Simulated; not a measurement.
# Ir (Fm-3m, 1 atom in the cell): phonons and vibrational spectra, part 2 of 2

Aim: the vibrations of Ir (Fm-3m, 1 atom in the cell), their spectra, and whether the structure is stable.

DFT PBEsol, scalar-relativistic, plane waves, PAW.

So far. Step 3 (Tight relaxation): The forces vanish by symmetry and the pressure is 0.000 GPa, within the tolerances set. The cell now holds 14.05 Å³/atom. The relaxed cell has a = 3.830 Å (conventional setting).

The database entry behind the starting cell differs from later determinations by our own check (0.1 to 0.3 % short, probably kX units), so it need not match the best structure at ambient conditions.

### 4. The dispersion

Stability and thermal properties need the whole zone. Linear response on a 4×4×4 q mesh gives force constants as far as a supercell of that size would.

File input.yaml:

```yaml
crystal:
  lattice:
    - [0.0, 1.9150998546, 1.9150998546]
    - [1.9150998546, 0.0, 1.9150998546]
    - [1.9150998546, 1.9150998546, 0.0]
  atoms:
    - { symbol: Ir, position: [0.0, 0.0, 0.0] }
kpoints:
  mp_grid: { grid: [24, 24, 24] }
hamiltonian:
  xc: pbesol
scf:
  occupations: { method: methfessel_paxton, width: 0.2 }
output:
  eigenvalues: true
phonons:
  method: dfpt
  qmesh: [4, 4, 4]
  temperatures: { t_max: 1000, t_step: 50 }
  qpath:
    path:
      - [[0.0, 0.0, 0.0], [0.5, 0.0, 0.5], [0.625, 0.25, 0.625]]
      - [[0.375, 0.375, 0.75], [0.0, 0.0, 0.0], [0.5, 0.5, 0.5], [0.5, 0.25, 0.75], [0.5, 0.0, 0.5]]
    npoints: 10
```

Command:

```sh
> dft run input.yaml --threads 4 --pin off --max-ram 7168MiB --backend cpu --events-out ev --progress --plain --runs-dir out
```

Numbers of over 12 decimals in the logs are rounded to 6 here.

The log of the run:

```text
[...]
Crystal: 1 atoms, lattice volume = 14.048 Å³
Basis set: ecut = 420 eV, 283 PW (Γ), exchange–correlation on 40×40×40 points (8 copies of the dense FFT grid, shifted against one another)
Bands: 13, of which v1, the nominal top of the filled ones, is band 9 counted from 1 (8 counted from 0)
Symmetry: 48 space group operations
k-points: 413 of 13824
[...]
SCF iter   1: F=—  HF=-11799.034154 eV  |F-HF|=—  |Δ(HF+E_count)|=         —  Δρ=5.49e-3  dr2=1.74e-3  ethr=1.77e-3  ⟨swp⟩=5.0  Hψ=25670  notcnv=0
[...]
SCF iter   7: F=-11799.033967 eV  HF=-11799.033967 eV  |F-HF|=7.28e-12  |Δ(HF+E_count)|=  5.28e-11  S|Δr|=    0.00e0  Δρ=1.16e-7  dr2=1.58e-12  ethr=1.00e-12  ⟨swp⟩=5.4  Hψ=20633  notcnv=0
SCF 1 converged in 7 iterations: F = -11799.033967 eV  dr2 = 1.58e-12
[...]
NSCF: frozen V_eff on 413 k-points
[...]
DFPT response loops at q = (0, 0, 0) (fractional): preconditioner auto → Kerker (q_TF=auto, 2.816 Å⁻¹) (partly filled bands, converged f_vac=0.000); β = 1.00, the filter's whole step (`scf.mixing.beta` (0.50) is not read by the response loops under this deck's `scf.mixing.preconditioner`; to damp them name `kerker` or `kerker_dos`, under which they read `scf.mixing.beta`, and type it under 1.00, their step now; both keys bind the ground state too); Broyden in place of MSR1
[...]
phonons.qmesh, q = [0.0000, 0.2500, -0.5000]: its response loops start from zero, take more passes and end by a threshold: the memory limit or budget leaves too little room for the subspace of the ground state's own states beside the solves, or none could be made (phonons.method)
[...]
SCF converged after 7 iterations
[...]
Free energy (F): -11799.033967 eV
[...]
Internal energy: -11799.034252 eV  (E = F + TS)
E sigma→0 (E₀):  -11799.034038 eV
Entropy (-TS):   0.000284 eV (0.284 meV/atom)
Fermi energy:    25.891574 eV
[...]
--- Band table (eV; the first three rows and the last of 413) ---
  k-point 0: bands = [... 5 lower, 21.9374, 21.9374, 21.9374, 24.6859, 24.6859, 39.4290, 44.9696, 44.9696]
  k-point 1: bands = [... 5 lower, 21.8938, 21.9719, 21.9719, 24.6623, 24.6623, 39.5672, 44.5804, 45.1012]
  k-point 2: bands = [... 5 lower, 21.7739, 22.0685, 22.0685, 24.6019, 24.6019, 39.9633, 43.6844, 45.4898]
  k-point 412: bands = [... 5 lower, 20.9317, 20.9317, 24.0439, 27.4044, 34.0476, 34.9316, 34.9316, 39.2405]
--- Phonons (Γ-DFPT): 1 representative perturbation + reference (Σ response iterations 3) ---
  ASR residual: 1.077e-4 → 0.000e0 eV/Å²; symmetrization residual: 1.743e-12 eV/Å²
  ASR residual per site (eV/Å²): 1.08e-4
  Γ frequencies (cm⁻¹): 0.00 0.00 0.00
--- Phonons (arbitrary-q DFPT): 8 irreducible q on the 4×4×4 mesh ---
  q = [0.0000, 0.0000, 0.0000] (star 1, of the zone-centre solve; hermiticity 2.66e-9, symmetrization 1.62e-8): -0.00 -0.00 -0.00
  q = [0.0000, 0.0000, 0.2500] (star 8, 1 solved perturbation on 7200 of 13824 k-point pairs; hermiticity 2.25e-14, symmetrization 8.20e-14): 85.89 85.89 167.58
[...]
q = [0.0000, 0.2500, 0.2500] (star 6, 2 solved perturbations in 5784 linear systems a pass and spin channel, the states on 3756 of 13824 k-point pairs; hermiticity 2.65e-14, symmetrization 5.82e-14): 114.45 114.45 181.85
[...]
sum rule: each row above includes the acoustic sum rule's correction from the zone centre's row sums; it moved no ω² by more than (0.39 cm⁻¹)²
  mesh force constants: q→R imaginary residual 0.00e0; ASR residual 1.077e-4 → 0.000e0 eV/Å²; symmetrization residual 1.776e-14 eV/Å²
  interpolated dispersion: 62 rows × 3 modes
  density of states and harmonic sums: on the 28×28×28 q-mesh, interpolated from the force constants of a 4×4×4 supercell (no non-analytic term)
  largest difference from the sums on the solved wave vectors: F 1.11e-2 eV, S 1.51e-5 and C_V 4.03e-6 eV/K
  zero-point energy: 0.027337 eV/cell   skipped modes (ω ≤ 0): 3   left out of the sums: 4.56e-5 of the cell's modes: C_V's classical limit lies that fraction below 3 k_B per atom; for a crystal, a wire or a layer, F and S can be off by more, and a phonons.interpolated_qmesh denser along its periods is the remedy for the sampling
```

Elapsed: 4.3 min, on 4 threads of Arm Neoverse V2, shared host; peak memory 4.1 GiB.

In the SCF lines HF is the Harris–Foulkes energy and dr2 the Hartree energy of the density residual, in eV; the loop may stop once dr2 is under the threshold and the program's other checks hold. Hψ counts applications of the Hamiltonian.

This step gave:

| Property | Result |
| --- | --- |
| sum-rule residual before enforcement | 1.08e-4 eV/Å² |
| lowest frequency on the path | 0 cm⁻¹ |
| highest frequency on the path or at a solved wavevector | 201.8 cm⁻¹ |
| mean frequency | 147 cm⁻¹ |
| Debye temperature (second moment) | 280 K |
| logarithmic mean frequency | 142.6 cm⁻¹ |
| lowest mode on the q mesh (acoustic modes at Γ apart) | 85.89 cm⁻¹ |
| zero-point energy per atom | 27.34 meV |
| heat capacity at 300 K | 23.89 J/(mol atoms K) |
| vibrational entropy at 300 K | 34.97 J/(mol atoms K) |

Frequencies (cm⁻¹) solved at each irreducible wavevector; negative means imaginary. Frequencies by wavevector, by row:

```csv
q in reciprocal lattice units,star,mode 1,mode 2,mode 3
0 0 0,1,0,0,0
0 0 0.25,8,85.9,85.9,167.6
0 0 -0.5,4,115.8,115.8,201.8
0 0.25 0.25,6,114.5,114.5,181.8
0 0.25 -0.5,24,137,148.3,186.6
0 0.25 -0.25,12,126.5,138.4,189.2
0 -0.5 -0.5,3,150.3,150.3,190.7
0.25 -0.5 -0.25,6,160.2,164.9,164.9
```

Interpolated from a 4×4×4 q mesh. Phonon branches along the path, in cm⁻¹:

```csv
point,branch 1,branch 2,branch 3
Γ,0,0,0
X,150,150,191
U,146,165,174
jump to K,146,165,174
Γ,0,0,0
L,116,116,202
W,160,165,165
X,150,150,191
```

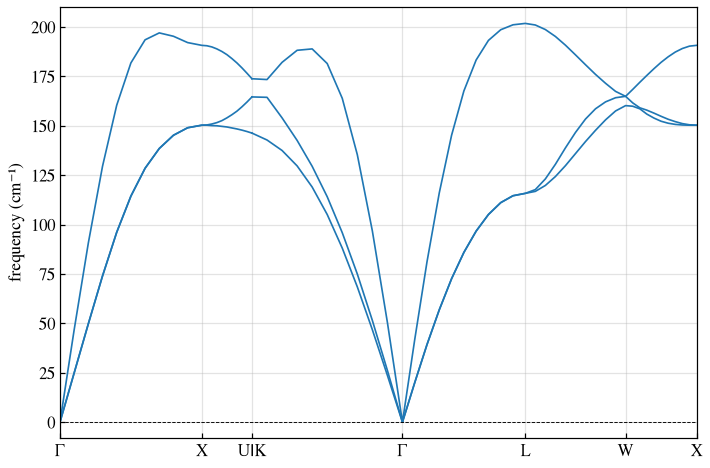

Phonon branches along the path.

The phonon density of states has structure finer than the step of the table below, so its rows give means over 10 cm⁻¹, whole bins alone (the curve runs from 1 to 203 cm⁻¹). Peaks (cm⁻¹: height): 149.0: 0.0522, 191.0: 0.0665.

Tetrahedra on a 28×28×28 mesh, mean over bins of 2 cm-1. Interpolated from a 4×4×4 q mesh. Phonon density of states against wavenumber; means over each step:

```csv
wavenumber (cm⁻¹),phonon density of states (1/cm⁻¹/cell)
10,3.8e-5
20,1.9e-4
30,4.5e-4
40,8.3e-4
50,0.00136
60,0.00208
70,0.00306
80,0.00445
90,0.00646
100,0.00966
110,0.0158
120,0.0269
130,0.0326
140,0.0401
150,0.0432
160,0.0199
170,0.0102
180,0.0273
190,0.0483
```

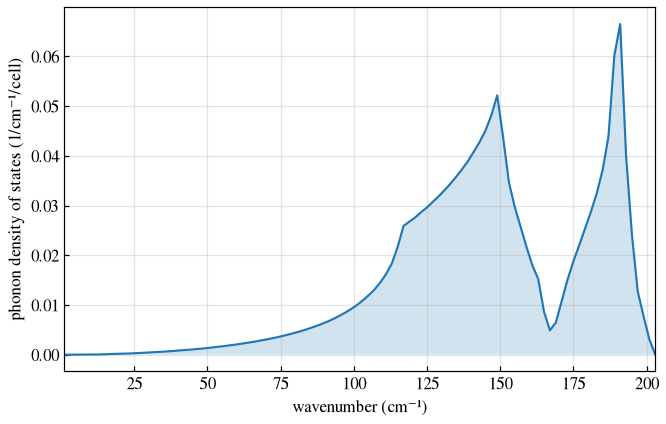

Phonon density of states against wavenumber.

Second derivatives of the energy by pair, one row for each kind of neighbour of each atom listed. Each entry sums the pair over the periodic images of the supercell that the q mesh stands for, and in a polar crystal it holds the long-range dipole part too. Force constants by pair, by row:

```csv
atom,neighbour,distance (Å),third of the trace (eV/Å²),along the pair's line (eV/Å²)
Ir1,itself,0,16.05,–
Ir1,Ir,2.708,-0.9356,-3.115
Ir1,Ir,3.83,-0.113,-1.053
Ir1,Ir,4.691,-0.1471,-0.4229
Ir1,Ir,5.417,-0.1757,-0.4422
Ir1,Ir,6.056,0.0293,0.0546
Ir1,Ir,6.634,-0.0368,-0.0368
```

Harmonic thermodynamic functions per atom, from the density of states. Interpolated from a 4×4×4 q mesh. Thermodynamic functions, by row:

```csv
T (K),F_vib (meV/atom),S (J/mol-atom/K),C_V (J/mol-atom/K)
0,27.34,0,0
50,27,2.676,7.304
100,23.42,11.34,17.33
200,3.8,25.5,22.66
300,-27.83,34.97,23.89
400,-67.82,41.91,24.34
500,-114.2,47.37,24.56
600,-165.7,51.85,24.67
700,-221.4,55.66,24.74
800,-280.9,58.97,24.79
900,-343.6,61.89,24.82
1000,-409.1,64.51,24.84
```

Harmonic mean-square displacement, third of the trace. Interpolated from a 4×4×4 q mesh. Mean square displacements, by row:

```csv
T (K),Ir1 U_eq (Å²)
0,6.40e-4
100,9.40e-4
300,0.00231
600,0.00451
```

Symmetry leaves 8 wavevectors to solve. The lowest mode among them, the acoustic zeros apart, lies at q = (0, 0, 0.25) and is real, 85.9 cm⁻¹.

### 5. Summary of results

| Property | Result |
| --- | --- |
| space group after relaxation (within 0.01 Å) | Fm-3m |
| volume per atom | 14.0 Å³ |
| electronic character | no gap on this mesh |
| lowest mode on the q mesh (acoustic modes at Γ apart) | 85.9 cm⁻¹ |
| highest frequency on the path or at a solved wavevector | 202 cm⁻¹ |
| zero-point energy per atom | 27.3 meV |
| heat capacity at 300 K | 23.9 J/(mol atoms K) |
| vibrational entropy at 300 K | 35.0 J/(mol atoms K) |
| Debye temperature (second moment) | 280 K |
| imaginary modes on the 4×4×4 q mesh | none |

The structure is a minimum as far as tested: no mode is imaginary at the 8 irreducible wavevectors of the 4×4×4 mesh, and the softest away from the acoustic zeros lies at 86 cm⁻¹. With no gap, or one that is small against the smearing, the frequencies hang on the k mesh and the smearing, most of all near Kohn anomalies. Spin-orbit coupling is left out, which can matter for the heavy elements here. These are harmonic frequencies at zero temperature: anharmonic shifts, linewidths and thermal expansion are left out.

[Logs are printed without paths, hosts, clocks, repeated set-up lines and the standing remarks that a program may print on its own settings, such as how far it seeks lower states.]

[Hosts, paths, dates, database ids (printed as entryN), source tags and the programs' standing remarks are cut or masked in the printed files.]
